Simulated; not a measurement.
**CH4BFOSi: one molecule under many settings**

How do the results and run time of CH4BFOSi respond when the settings are drawn wide?

The runs use an electronic-structure code, Gaussian basis; the settings change from run to run.

## (1) The relaxed structure

The geometry comes from an earlier relaxation with PBE0-D4 in a triple-zeta def2 set; it is a stationary point, not always the lowest conformer.

9 atoms, charge 0, spin multiplicity 1.

Atoms are counted from 1 here; the program's logs count them from 0.

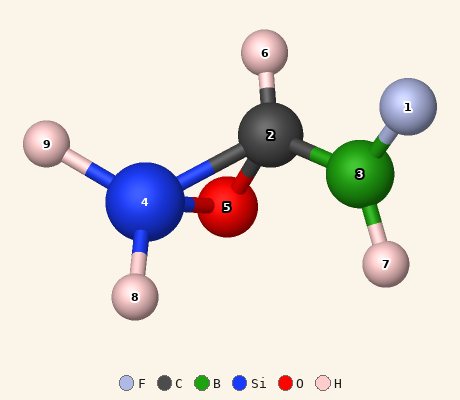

The geometry (fluorine light blue, carbon dark grey, boron green, silicon blue, oxygen red, hydrogen pink); atoms are numbered from 1 in the order of the file.

## (2) RPBE/STO-3G

Options: charge -1, multiplicity 2, a point charge of 1.00 e beside it.

in.yaml reads:

```yaml
crystal:
  periodic: [false, false, false]
  atoms:
    - {symbol: F, position_ang: [1.467212, 2.078609, 0.316763]}
    - {symbol: C, position_ang: [-0.208517, 0.463809, -0.490782]}
    - {symbol: B, position_ang: [1.226610, 0.854636, -0.143949]}
    - {symbol: Si, position_ang: [-0.855903, -0.993172, 0.420559]}
    - {symbol: O, position_ang: [-0.437643, -0.830702, -1.167330]}
    - {symbol: H, position_ang: [-0.954609, 1.216225, -0.748258]}
    - {symbol: H, position_ang: [2.142878, 0.084130, -0.209143]}
    - {symbol: H, position_ang: [0.002757, -1.850580, 1.260735]}
    - {symbol: H, position_ang: [-2.294385, -1.069254, 0.744305]}
basis:
  gaussian: {orbitals: STO-3G, point_charges: [{charge: 1.00, position_ang: [5.687, 0.223, -0.275]}]}
total_charge: -1
magnetization: {spin_polarized: true, initial_magnetization: 1}
hamiltonian: {xc: {name: RPBE}}
output: {forces: true}
```

Launch:

```
$ dft run in.yaml --threads 2 --pin off --events-out ev --progress --plain --max-ram 4352MiB
```

Log, cut to the lines that bear on the results:

```text
Functional definition: RPBE
  name "RPBE"
  cite "Hammer, Hansen & Nørskov, Phys. Rev. B 59, 7413 (1999) doi:10.1103/PhysRevB.59.7413"
  cite "Perdew, Burke & Ernzerhof, Phys. Rev. Lett. 77, 3865 (1996) doi:10.1103/PhysRevLett.77.3865"
[...]
435 factors; integrals over basis functions are off by at most 8.0e-5 eV
[...]
mean field -14236.77757895 eV, -523.1919259921 hartree, gradient 3.4e-5 eV, S^2 0.755048; 0 other end points of the search recorded, 0 dependent functions left out
[...]
reference -14236.77759745 eV, -523.1919266718 hartree; 24, 23 occupied and 9, 10 virtual orbitals, 435 factors
Total energy: -14236.77759745 eV, -523.1919266718 hartree
Atom 0 at     1.467212     2.078609     0.316763 Å, force     1.077016     3.221933     1.217601 eV/Å
Atom 1 at    -0.208517     0.463809    -0.490782 Å, force     2.566352     1.049502     0.437414 eV/Å
Atom 2 at     1.226610     0.854636    -0.143949 Å, force     0.126334    -1.533977    -1.867274 eV/Å
Atom 3 at    -0.855903    -0.993172     0.420559 Å, force    -2.223406    -0.608537     5.227706 eV/Å
Atom 4 at    -0.437643    -0.830702    -1.167330 Å, force     0.240855    -1.446889    -4.453993 eV/Å
Atom 5 at    -0.954609     1.216225    -0.748258 Å, force    -0.867763     0.877017    -0.154172 eV/Å
Atom 6 at     2.142878     0.084130    -0.209143 Å, force     0.166614    -0.201845     0.164755 eV/Å
Atom 7 at     0.002757    -1.850580     1.260735 Å, force    -0.275982    -0.365744    -0.272118 eV/Å
Atom 8 at    -2.294385    -1.069254     0.744305 Å, force    -0.192558    -1.028756    -0.309053 eV/Å
Dipole moment:    -0.648670    -0.208935     0.178208 e Å
```

Wall time 1.1 s (2 threads of Arm Neoverse V2, shared host).

Largest force 5.713 eV/Å, ⟨S²⟩ 0.755.

## (3) wPBEh/cc-pVDZ

This run has a point charge of -1.00 e beside it.

in.yaml: that of step 2 with these lines changed.

```diff
@@ -13,6 +13,4 @@
 basis:
-  gaussian: {orbitals: STO-3G, point_charges: [{charge: 1.00, position_ang: [5.687, 0.223, -0.275]}]}
-total_charge: -1
-magnetization: {spin_polarized: true, initial_magnetization: 1}
-hamiltonian: {xc: {name: RPBE}}
+  gaussian: {orbitals: cc-pVDZ, point_charges: [{charge: -1.00, position_ang: [5.316, -0.490, -0.917]}]}
+hamiltonian: {xc: {name: wPBEh}}
 output: {forces: true}
```

Same command.

Log, cut to the lines that bear on the results:

```text
Functional definition: wPBEh
  name "wPBEh"
  cite "Heyd, Scuseria & Ernzerhof, J. Chem. Phys. 118, 8207 (2003) doi:10.1063/1.1564060"
  cite "Krukau, Vydrov, Izmaylov & Scuseria, J. Chem. Phys. 125, 224106 (2006) doi:10.1063/1.2404663"
  cite "Heyd & Scuseria, J. Chem. Phys. 120, 7274 (2004) doi:10.1063/1.1668634"
  cite "Ernzerhof & Perdew, J. Chem. Phys. 109, 3313 (1998) doi:10.1063/1.476928"
  cite "Perdew, Burke & Ernzerhof, Phys. Rev. Lett. 77, 3865 (1996) doi:10.1103/PhysRevLett.77.3865"
  parent pbe
[...]
873 factors; integrals over basis functions are off by at most 9.3e-4 eV
89 factors; integrals over basis functions are off by at most 3.8e-7 eV
[...]
mean field -14411.19655593 eV, -529.6017051704 hartree, gradient 4.2e-5 eV, S^2 0.000000; 0 other end points of the search recorded, 0 dependent functions left out
[...]
reference -14411.19659053 eV, -529.6017064421 hartree; 23, 23 occupied and 71, 71 virtual orbitals, 873 factors
Total energy: -14411.19659053 eV, -529.6017064421 hartree
Atom 0 at     1.467212     2.078609     0.316763 Å, force    -0.110207     0.683708     0.212701 eV/Å
Atom 1 at    -0.208517     0.463809    -0.490782 Å, force    -0.172102     0.012521    -0.111452 eV/Å
Atom 2 at     1.226610     0.854636    -0.143949 Å, force     0.558603    -0.611419    -0.105103 eV/Å
Atom 3 at    -0.855903    -0.993172     0.420559 Å, force    -0.089457    -0.181382     1.320791 eV/Å
Atom 4 at    -0.437643    -0.830702    -1.167330 Å, force     0.248595     0.150983    -1.410343 eV/Å
Atom 5 at    -0.954609     1.216225    -0.748258 Å, force    -0.266242     0.214787    -0.095305 eV/Å
Atom 6 at     2.142878     0.084130    -0.209143 Å, force     0.094456    -0.107137    -0.020890 eV/Å
Atom 7 at     0.002757    -1.850580     1.260735 Å, force     0.085754    -0.143177     0.143507 eV/Å
Atom 8 at    -2.294385    -1.069254     0.744305 Å, force    -0.305421    -0.015778     0.045887 eV/Å
Dipole moment:    -0.042439    -0.164659     0.260635 e Å
```

Wall time 2 s (2 threads of Arm Neoverse V2, shared host).

Largest force 1.440 eV/Å, dipole 1.49 D.

## (4) B2PLYP/STO-3G

Set apart from the defaults: multiplicity 3, coordinates scaled by 0.96, the search for lower states set to full.

in.yaml reads:

```yaml
crystal:
  periodic: [false, false, false]
  atoms:
    - {symbol: F, position_ang: [1.408523, 1.995465, 0.304093]}
    - {symbol: C, position_ang: [-0.200176, 0.445257, -0.471150]}
    - {symbol: B, position_ang: [1.177546, 0.820451, -0.138191]}
    - {symbol: Si, position_ang: [-0.821667, -0.953445, 0.403736]}
    - {symbol: O, position_ang: [-0.420137, -0.797474, -1.120637]}
    - {symbol: H, position_ang: [-0.916424, 1.167576, -0.718328]}
    - {symbol: H, position_ang: [2.057162, 0.080765, -0.200777]}
    - {symbol: H, position_ang: [0.002646, -1.776557, 1.210306]}
    - {symbol: H, position_ang: [-2.202609, -1.026484, 0.714533]}
basis:
  gaussian: {orbitals: STO-3G}
magnetization: {spin_polarized: true, initial_magnetization: 2}
hamiltonian: {xc: {name: B2PLYP}}
scf: {lower_state_search: full}
```

The command is unchanged.

Log, cut to the lines that bear on the results:

```text
Functional definition: B2PLYP
  name "B2PLYP"
  cite "Grimme, J. Chem. Phys. 124, 034108 (2006) doi:10.1063/1.2148954"
  cite "Becke, Phys. Rev. A 38, 3098 (1988) doi:10.1103/PhysRevA.38.3098"
  cite "Lee, Yang & Parr, Phys. Rev. B 37, 785 (1988) doi:10.1103/PhysRevB.37.785"
[...]
436 factors; integrals over basis functions are off by at most 7.3e-5 eV
[...]
mean field -14218.45671368 eV, -522.5186466118 hartree, gradient 9.4e-6 eV, S^2 2.011791; 8 other end points of the search recorded, 0 dependent functions left out
9 core orbitals not correlated: weight in the atoms' cores, before any rotation towards them, 0.999 or more for the frozen orbitals, at most 0.000 for the correlated occupied ones
reference -14218.45681651 eV, -522.5186503905 hartree; 15, 13 occupied and 9, 11 virtual orbitals, 436 factors
second order -7.02183093 eV of doubles, -0.00000000 eV of singles
Total energy: -14220.35271086 eV, -522.5883232228 hartree
```

Wall time 4.2 s (2 threads of Arm Neoverse V2, shared host).

⟨S²⟩ 2.012.

## (5) revPBE0/6-31G

Options: atoms shaken by 0.15 Å, a grid of angular degree 47, relativity set to none.

in.yaml reads:

```yaml
crystal:
  periodic: [false, false, false]
  atoms:
    - {symbol: F, position_ang: [1.456118, 2.071972, 0.182177]}
    - {symbol: C, position_ang: [-0.220622, 0.326185, -0.764467]}
    - {symbol: B, position_ang: [1.271661, 0.904820, -0.097216]}
    - {symbol: Si, position_ang: [-0.763808, -1.017753, 0.784425]}
    - {symbol: O, position_ang: [-0.450754, -0.906019, -1.095056]}
    - {symbol: H, position_ang: [-0.942234, 1.308242, -0.860979]}
    - {symbol: H, position_ang: [2.041273, 0.343283, -0.183600]}
    - {symbol: H, position_ang: [0.181418, -2.010925, 1.420208]}
    - {symbol: H, position_ang: [-1.976555, -1.121733, 0.648357]}
basis:
  gaussian: {orbitals: 6-31G, final_grid: {core_spheres: 20, valence_spheres: 16, degree: 47}}
hamiltonian: {xc: {name: revPBE0}, pseudopotentials: {relativity: none}}
output: {forces: true}
```

Launched as before.

Log, cut to the lines that bear on the results:

```text
Functional definition: revPBE0
  name "revPBE0"
  cite "Zhang & Yang, Phys. Rev. Lett. 80, 890 (1998) doi:10.1103/PhysRevLett.80.890"
  cite "Adamo & Barone, J. Chem. Phys. 110, 6158 (1999) doi:10.1063/1.478522"
  cite "Perdew, Burke & Ernzerhof, Phys. Rev. Lett. 77, 3865 (1996) doi:10.1103/PhysRevLett.77.3865"
[...]
671 factors; integrals over basis functions are off by at most 2.2e-4 eV
[...]
mean field -14407.93066809 eV, -529.4816860062 hartree, gradient 4.7e-5 eV, S^2 0.000000; 0 other end points of the search recorded, 0 dependent functions left out
[...]
reference -14407.93069739 eV, -529.4816870828 hartree; 23, 23 occupied and 34, 34 virtual orbitals, 671 factors
Total energy: -14407.93069739 eV, -529.4816870828 hartree
Atom 0 at     1.456118     2.071972     0.182177 Å, force     0.455561     9.253199     2.509572 eV/Å
Atom 1 at    -0.220622     0.326185    -0.764467 Å, force     2.276285     7.067892     4.115397 eV/Å
Atom 2 at     1.271661     0.904820    -0.097216 Å, force   -11.199687    -3.699689    -3.615386 eV/Å
Atom 3 at    -0.763808    -1.017753     0.784425 Å, force     9.005692     1.897066    -0.016439 eV/Å
Atom 4 at    -0.450754    -0.906019    -1.095056 Å, force    -0.790303    -3.513590    -1.510683 eV/Å
Atom 5 at    -0.942234     1.308242    -0.860979 Å, force     0.663254    -2.732205    -0.399334 eV/Å
Atom 6 at     2.041273     0.343283    -0.183600 Å, force     8.762896    -7.182208    -0.427592 eV/Å
Atom 7 at     0.181418    -2.010925     1.420208 Å, force    -0.322634     0.066263    -0.304353 eV/Å
Atom 8 at    -1.976555    -1.121733     0.648357 Å, force    -8.851062    -1.156729    -0.351181 eV/Å
Dipole moment:    -0.139983    -0.098116     0.430281 e Å
```

Wall time 2.1 s (2 threads of Arm Neoverse V2, shared host).

Largest force 12.337 eV/Å, dipole 2.22 D.

## (6) rPW86-PBE/def2-TZVPD

This run has charge +1, multiplicity 2, a point charge of 1.00 e beside it.

in.yaml reads:

```yaml
crystal:
  periodic: [false, false, false]
  atoms:
    - {symbol: F, position_ang: [1.467212, 2.078609, 0.316763]}
    - {symbol: C, position_ang: [-0.208517, 0.463809, -0.490782]}
    - {symbol: B, position_ang: [1.226610, 0.854636, -0.143949]}
    - {symbol: Si, position_ang: [-0.855903, -0.993172, 0.420559]}
    - {symbol: O, position_ang: [-0.437643, -0.830702, -1.167330]}
    - {symbol: H, position_ang: [-0.954609, 1.216225, -0.748258]}
    - {symbol: H, position_ang: [2.142878, 0.084130, -0.209143]}
    - {symbol: H, position_ang: [0.002757, -1.850580, 1.260735]}
    - {symbol: H, position_ang: [-2.294385, -1.069254, 0.744305]}
basis:
  gaussian: {orbitals: def2-TZVPD, point_charges: [{charge: 1.00, position_ang: [5.246, -0.200, 0.034]}]}
total_charge: 1
magnetization: {spin_polarized: true, initial_magnetization: 1}
hamiltonian: {xc: {name: rPW86-PBE}}
output: {forces: true}
```

Same command.

Log, cut to the lines that bear on the results:

```text
Functional definition: rPW86-PBE
  name "rPW86-PBE"
  cite "Murray, Lee & Langreth, J. Chem. Theory Comput. 5, 2754 (2009) doi:10.1021/ct900365q"
  cite "Perdew, Burke & Ernzerhof, Phys. Rev. Lett. 77, 3865 (1996) doi:10.1103/PhysRevLett.77.3865"
  parent pbe
[...]
1199 factors; their error is unknown
[...]
mean field -14431.83228479 eV, -530.3600542188 hartree, gradient 2.1e-5 eV, S^2 0.753141; 4 other end points of the search recorded, 0 dependent functions left out
[...]
reference -14431.83242280 eV, -530.3600592906 hartree; 23, 22 occupied and 210, 211 virtual orbitals, 1199 factors
Total energy: -14431.83242280 eV, -530.3600592906 hartree
Atom 0 at     1.467212     2.078609     0.316763 Å, force    -0.268643    -0.601711    -0.401305 eV/Å
Atom 1 at    -0.208517     0.463809    -0.490782 Å, force    -0.692293    -0.003222    -2.494568 eV/Å
Atom 2 at     1.226610     0.854636    -0.143949 Å, force     1.702951     1.131385     1.441461 eV/Å
Atom 3 at    -0.855903    -0.993172     0.420559 Å, force    -1.557612    -3.223282     2.625760 eV/Å
Atom 4 at    -0.437643    -0.830702    -1.167330 Å, force     0.039367     1.964471    -0.335540 eV/Å
Atom 5 at    -0.954609     1.216225    -0.748258 Å, force     0.094391     0.297784    -0.483613 eV/Å
Atom 6 at     2.142878     0.084130    -0.209143 Å, force    -0.106859    -0.106964    -0.256649 eV/Å
Atom 7 at     0.002757    -1.850580     1.260735 Å, force     0.404490     0.332398     0.031212 eV/Å
Atom 8 at    -2.294385    -1.069254     0.744305 Å, force     0.020568     0.217038    -0.126270 eV/Å
Dipole moment:    -0.769030    -0.403185     0.267647 e Å
```

Wall time 26 s (2 threads of Arm Neoverse V2, shared host); peak memory 0.5 GiB.

Largest force 4.440 eV/Å, ⟨S²⟩ 0.753.

[end of part 1 of 2]
